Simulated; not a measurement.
# AlN3H6: one molecule under many settings, part 2 of 2

Gaussian basis; the settings change from run to run.

### Step 7. SVWN5/aug-cc-pVDZ

Set apart from the defaults: density fitting with def2-universal-jkfit.

in.yaml

```yaml
crystal:
  periodic: [false, false, false]
  atoms:
    - {symbol: N, position_ang: [-1.484907, 0.319837, -0.894429]}
    - {symbol: Al, position_ang: [0.007880, -0.005225, 0.001015]}
    - {symbol: N, position_ang: [0.539367, -1.674423, 0.260194]}
    - {symbol: N, position_ang: [0.970279, 1.339112, 0.635406]}
    - {symbol: H, position_ang: [-1.762501, 1.220750, -1.245139]}
    - {symbol: H, position_ang: [-2.179581, -0.369436, -1.126873]}
    - {symbol: H, position_ang: [1.259837, -1.956987, 0.902668]}
    - {symbol: H, position_ang: [0.165298, -2.478954, -0.213598]}
    - {symbol: H, position_ang: [0.657908, 2.293250, 0.696751]}
    - {symbol: H, position_ang: [1.909420, 1.260677, 0.986905]}
basis:
  gaussian: {orbitals: aug-cc-pVDZ, fitting: {mean_field: def2-universal-jkfit}}
hamiltonian: {xc: {name: SVWN5}}
output: {forces: true}
```

Command:

```sh
> dft run in.yaml --threads 4 --pin off --events-out ev --progress --plain --max-ram 10444MiB
```

What it wrote, cut to the lines that bear on the results:

```text
Functional definition: SVWN5
  name "SVWN5"
  cite "Dirac, Proc. Camb. Phil. Soc. 26, 376 (1930) doi:10.1017/S0305004100016108"
  cite "Slater, Phys. Rev. 81, 385 (1951) doi:10.1103/PhysRev.81.385"
  cite "Vosko, Wilk & Nusair, Can. J. Phys. 58, 1200 (1980) doi:10.1139/p80-159"
[...]
467 factors; integrals over basis functions are off by at most 1.9e-1 eV
[...]
mean field -11102.26414309 eV, -408.0006818738 hartree, gradient 6.0e-5 eV, S^2 0.000000; 0 other end points of the search recorded, 0 dependent functions left out
[...]
reference -11102.26420935 eV, -408.0006843086 hartree; 20, 20 occupied and 130, 130 virtual orbitals, 467 factors
Total energy: -11102.26420935 eV, -408.0006843086 hartree
Atom 0 at    -1.484907     0.319837    -0.894429 Å, force     0.206453    -0.045532     0.124972 eV/Å
Atom 1 at     0.007880    -0.005225     0.001015 Å, force     0.001891     0.000376    -0.003077 eV/Å
Atom 2 at     0.539367    -1.674423     0.260194 Å, force    -0.073905     0.231700    -0.034716 eV/Å
Atom 3 at     0.970279     1.339112     0.635406 Å, force    -0.134535    -0.186016    -0.087183 eV/Å
Atom 4 at    -1.762501     1.220750    -1.245139 Å, force    -0.145323     0.626784    -0.220933 eV/Å
Atom 5 at    -2.179581    -0.369436    -1.126873 Å, force    -0.443964    -0.498442    -0.132098 eV/Å
Atom 6 at     1.259837    -1.956987     0.902668 Å, force     0.490627    -0.144862     0.448975 eV/Å
Atom 7 at     0.165298    -2.478954    -0.213598 Å, force    -0.281259    -0.514138    -0.346646 eV/Å
Atom 8 at     0.657908     2.293250     0.696751 Å, force    -0.254244     0.630184     0.025421 eV/Å
Atom 9 at     1.909420     1.260677     0.986905 Å, force     0.634258    -0.100055     0.225285 eV/Å
Dipole moment:    -0.000034    -0.000014     0.000054 e Å
```

Wall time 0.75 s (4 threads of Arm Neoverse V1, shared host).

Largest force 0.681 eV/Å, dipole 0.00 D.

### Step 8. B97M-V/pcseg-2

This run has a point charge of 2.00 e beside it, the search for lower states set to full.

in.yaml: that of step 7 with these lines changed.

```diff
@@ -14,4 +14,5 @@
 basis:
-  gaussian: {orbitals: aug-cc-pVDZ, fitting: {mean_field: def2-universal-jkfit}}
-hamiltonian: {xc: {name: SVWN5}}
+  gaussian: {orbitals: pcseg-2, point_charges: [{charge: 2.00, position_ang: [4.851, 0.291, 0.188]}]}
+hamiltonian: {xc: {name: B97M-V}}
+scf: {lower_state_search: full}
 output: {forces: true}
```

Same command.

What it wrote:

```text
Functional definition: B97M-V
  name "B97M-V"
  cite "Mardirossian & Head-Gordon, J. Chem. Phys. 142, 074111 (2015) doi:10.1063/1.4907719"
  cite "Becke, J. Chem. Phys. 107, 8554 (1997) doi:10.1063/1.475007"
  cite "Vydrov & Van Voorhis, J. Chem. Phys. 133, 244103 (2010) doi:10.1063/1.3521275"
  # Of w^i u^j: cxij and so on, Table III.
  parameter cx00 = 1.000
  parameter cx01 = 1.308
  parameter cx02 = 1.901
  parameter cx10 = 0.416
  parameter cx11 = 3.070
  parameter css00 = 1.000
  parameter css02 = -1.855
  parameter css10 = -5.668
  parameter css32 = -20.497
  parameter css42 = -20.364
  parameter cos00 = 1.000
  parameter cos01 = 1.573
  parameter cos03 = -6.298
  parameter cos10 = 2.535
  parameter cos32 = -6.427
  parameter b = 6.0
  parameter c = 0.01
  gx(w, u) = cx00 + cx01*u + cx02*u^2 + (cx10 + cx11*u)*w
  gss(w, u) = css00 + css02*u^2 + css10*w + (css32*w^3 + css42*w^4)*u^2
  gos(w, u) = cos00 + cos01*u + cos03*u^3 + cos10*w + cos32*w^3*u^2
  exchange = spin_sum(e_x_unif_s*gx(b97_w, b97_u_x))
  correlation = spin_sum(e_c_pw_mod_same_spin*gss(b97_w, b97_u_same))
      + integral(e_c_pw_mod_opposite_spin*gos(b97_w_opposite, b97_u_opposite)) + vv10(b, c)
1028 factors; their error is unknown
mean field evaluation 1: about -11143.3308 eV, gradient 1.1e2 eV
mean field evaluation 2: about -11063.7582 eV, gradient 1.8e2 eV
mean field evaluation 4: about -11167.1455 eV, gradient 2.2e1 eV
mean field evaluation 8: about -11168.1561 eV, gradient 1.4e-1 eV
mean field evaluation 16: about -11168.0990 eV, gradient 7.4e-3 eV
mean field evaluation 32: about -11127.7083 eV, gradient 1.0e2 eV
mean field -11168.09895538 eV, -410.4200666009 hartree, gradient 7.3e-5 eV, S^2 0.000000; 2 other end points of the search recorded, 0 dependent functions left out
the calculation of the forces begins
reference -11168.09903569 eV, -410.4200695522 hartree; 20, 20 occupied and 188, 188 virtual orbitals, 1028 factors
Total energy: -11168.09903569 eV, -410.4200695522 hartree
Atom 0 at    -1.484907     0.319837    -0.894429 Å, force     0.667001     0.041408     0.234476 eV/Å
Atom 1 at     0.007880    -0.005225     0.001015 Å, force    -1.698852    -0.356730    -0.614088 eV/Å
Atom 2 at     0.539367    -1.674423     0.260194 Å, force     0.902823     0.376390     0.001597 eV/Å
Atom 3 at     0.970279     1.339112     0.635406 Å, force     0.791975    -0.030767    -0.222529 eV/Å
Atom 4 at    -1.762501     1.220750    -1.245139 Å, force    -0.064173    -0.221353     0.052950 eV/Å
Atom 5 at    -2.179581    -0.369436    -1.126873 Å, force     0.084584     0.181353     0.057220 eV/Å
Atom 6 at     1.259837    -1.956987     0.902668 Å, force    -0.446630    -0.266276     0.084411 eV/Å
Atom 7 at     0.165298    -2.478954    -0.213598 Å, force     0.111355     0.106869     0.083952 eV/Å
Atom 8 at     0.657908     2.293250     0.696751 Å, force     0.161309    -0.077675     0.052663 eV/Å
Atom 9 at     1.909420     1.260677     0.986905 Å, force    -0.101117     0.186585     0.354251 eV/Å
Dipole moment:    -0.636339    -0.063571    -0.029214 e Å
```

Run time: 9.5 s. Hardware: 4 threads of Arm Neoverse V1, shared host; peak memory 0.36 GiB.

Largest force 1.841 eV/Å, dipole 3.07 D.

### Step 9. PBEsol/pcseg-2

Options: atoms shaken by 0.08 Å, high accuracy.

in.yaml

```yaml
crystal:
  periodic: [false, false, false]
  atoms:
    - {symbol: N, position_ang: [-1.459916, 0.330373, -0.941283]}
    - {symbol: Al, position_ang: [0.069045, -0.020934, 0.002354]}
    - {symbol: N, position_ang: [0.491694, -1.653890, 0.394872]}
    - {symbol: N, position_ang: [0.961861, 1.341080, 0.681600]}
    - {symbol: H, position_ang: [-1.825885, 1.130816, -1.227282]}
    - {symbol: H, position_ang: [-2.065514, -0.261893, -1.213780]}
    - {symbol: H, position_ang: [1.142555, -1.906434, 1.022938]}
    - {symbol: H, position_ang: [0.197028, -2.524364, -0.242905]}
    - {symbol: H, position_ang: [0.654721, 2.290531, 0.716635]}
    - {symbol: H, position_ang: [1.901417, 1.176975, 1.037841]}
basis:
  gaussian: {orbitals: pcseg-2}
hamiltonian: {xc: {name: PBEsol}}
accuracy: high
output: {forces: true}
```

Same command.

What it wrote, cut to the lines that bear on the results:

```text
Functional definition: PBEsol
  name "PBEsol"
  cite "Perdew et al., Phys. Rev. Lett. 100, 136406 (2008) doi:10.1103/PhysRevLett.100.136406"
  cite "Perdew, Burke & Ernzerhof, Phys. Rev. Lett. 77, 3865 (1996) doi:10.1103/PhysRevLett.77.3865"
  parent pbesol
[...]
3814 factors; integrals over basis functions are off by at most 2.3e-8 eV
[...]
mean field -11129.27765321 eV, -408.9934100601 hartree, gradient 4.6e-8 eV, S^2 0.000000; 0 other end points of the search recorded, 0 dependent functions left out
[...]
reference -11129.27765867 eV, -408.9934102609 hartree; 20, 20 occupied and 188, 188 virtual orbitals, 3814 factors
Total energy: -11129.27765867 eV, -408.9934102609 hartree
Atom 0 at    -1.459916     0.330373    -0.941283 Å, force     7.692969     0.790086     4.126930 eV/Å
Atom 1 at     0.069045    -0.020934     0.002354 Å, force    -1.762571     1.290654    -0.825382 eV/Å
Atom 2 at     0.491694    -1.653890     0.394872 Å, force    -3.469131    -2.205510    -4.599140 eV/Å
Atom 3 at     0.961861     1.341080     0.681600 Å, force     0.403869    -1.014394    -0.049779 eV/Å
Atom 4 at    -1.825885     1.130816    -1.227282 Å, force    -1.361185     5.185583    -1.364844 eV/Å
Atom 5 at    -2.065514    -0.261893    -1.213780 Å, force    -5.347837    -6.335908    -2.260347 eV/Å
Atom 6 at     1.142555    -1.906434     1.022938 Å, force     2.988651    -1.373694     2.848582 eV/Å
Atom 7 at     0.197028    -2.524364    -0.242905 Å, force     0.893275     2.482553     1.935859 eV/Å
Atom 8 at     0.654721     2.290531     0.716635 Å, force     0.021160     0.732743     0.118547 eV/Å
Atom 9 at     1.901417     1.176975     1.037841 Å, force    -0.059201     0.447887     0.069575 eV/Å
Dipole moment:     0.106318    -0.069132    -0.036121 e Å
```

Run time: 9.5 s. Hardware: 4 threads of Arm Neoverse V1, shared host; peak memory 1 GiB.

Largest force 8.766 eV/Å, dipole 0.63 D.

### Step 10. wB97X-V/aug-pcseg-2

in.yaml

```yaml
crystal:
  periodic: [false, false, false]
  atoms:
    - {symbol: N, position_ang: [-1.484907, 0.319837, -0.894429]}
    - {symbol: Al, position_ang: [0.007880, -0.005225, 0.001015]}
    - {symbol: N, position_ang: [0.539367, -1.674423, 0.260194]}
    - {symbol: N, position_ang: [0.970279, 1.339112, 0.635406]}
    - {symbol: H, position_ang: [-1.762501, 1.220750, -1.245139]}
    - {symbol: H, position_ang: [-2.179581, -0.369436, -1.126873]}
    - {symbol: H, position_ang: [1.259837, -1.956987, 0.902668]}
    - {symbol: H, position_ang: [0.165298, -2.478954, -0.213598]}
    - {symbol: H, position_ang: [0.657908, 2.293250, 0.696751]}
    - {symbol: H, position_ang: [1.909420, 1.260677, 0.986905]}
basis:
  gaussian: {orbitals: aug-pcseg-2}
hamiltonian: {xc: {name: wB97X-V}}
```

Launched as before.

What it wrote, cut to the lines that bear on the results:

```text
Functional definition: wB97X-V
  name "wB97X-V"
  cite "Mardirossian & Head-Gordon, Phys. Chem. Chem. Phys. 16, 9904 (2014) doi:10.1039/C3CP54374A"
  cite "Becke, J. Chem. Phys. 107, 8554 (1997) doi:10.1063/1.475007"
  cite "Vydrov & Van Voorhis, J. Chem. Phys. 133, 244103 (2010) doi:10.1063/1.3521275"
[...]
      + integral(e_c_pw_opposite_spin*poly(b97_u_opposite, cos0, cos1)) + vv10(b, c)
1239 factors; their error is unknown
606 factors; integrals over basis functions are off by at most 2.5e-5 eV
[...]
mean field -11167.86732081 eV, -410.4115541876 hartree, gradient 3.5e-5 eV, S^2 0.000000; 0 other end points of the search recorded, 0 dependent functions left out
reference -11167.86731726 eV, -410.4115540571 hartree; 20, 20 occupied and 306, 306 virtual orbitals, 1239 factors
Total energy: -11167.86731726 eV, -410.4115540571 hartree
```

It took 11 s on 4 threads of Arm Neoverse V1, shared host; peak memory 1.1 GiB.

### Step 11. The runs in one table

| level | charge | multiplicity | geometry | functions | energy (eV) | time |
| --- | --- | --- | --- | --- | --- | --- |
| wB97X-V/ANO-RCC-VTZP | 0 | 1 | relaxed | 208 | -11182.441 | 14 s |
| r2SCANh/6-31G* | 0 | 1 | shaken | 76 | -11161.649 | 2.4 s |
| B2GP-PLYP/def2-TZVPP | 0 | 3 | relaxed | 219 | -11156.030 | 13 s |
| SPW92/6-31++G** | 0 | 1 | shaken | 116 | -11095.338 | 1 s |
| r2SCAN/aug-cc-pVDZ | 0 | 1 | shaken, point charge | 150 | -11162.943 | 4.6 s |
| SVWN5/aug-cc-pVDZ | 0 | 1 | relaxed | 150 | -11102.264 | 0.75 s |
| B97M-V/pcseg-2 | 0 | 1 | relaxed, point charge | 208 | -11168.099 | 9.5 s |
| PBEsol/pcseg-2 | 0 | 1 | shaken | 208 | -11129.278 | 9.5 s |
| wB97X-V/aug-pcseg-2 | 0 | 1 | relaxed | 326 | -11167.867 | 11 s |

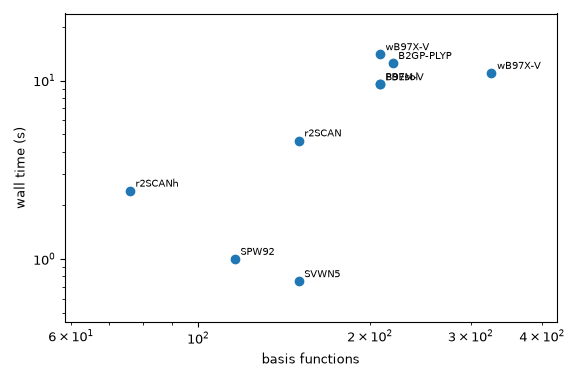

Wall time against the number of basis functions (shared host).

### Step 12. Outcome

The summary covers parts 1 to 2.

| quantity | value |
| --- | --- |
| runs | 9 |
| quickest | SVWN5/aug-cc-pVDZ, 0.75 s |
| slowest | wB97X-V/ANO-RCC-VTZP, 14 s |
| spread of total energies, same state and geometry | 80.2 eV |
| dipole, same state and geometry | 0.00 to 0.00 D |

In words: Run time spans a factor of 19, from SVWN5/aug-cc-pVDZ to wB97X-V/ANO-RCC-VTZP. The jobs differ in tasks and options as well as level. Total energies at one charge and spin differ by 80 eV between levels, so only differences within one level mean anything. Some of these runs are scalar-relativistic and others not, which shifts the totals of all-electron atoms past neon by eV; core potentials, where a basis has them, take the core out of the total altogether. At the PBE0-D4/def2-TZVP geometry and in the same state, runs without warnings or point charges leave forces up to 0.68 eV/Å (SVWN5/aug-cc-pVDZ), against 43.1 eV/Å where the atoms were moved.
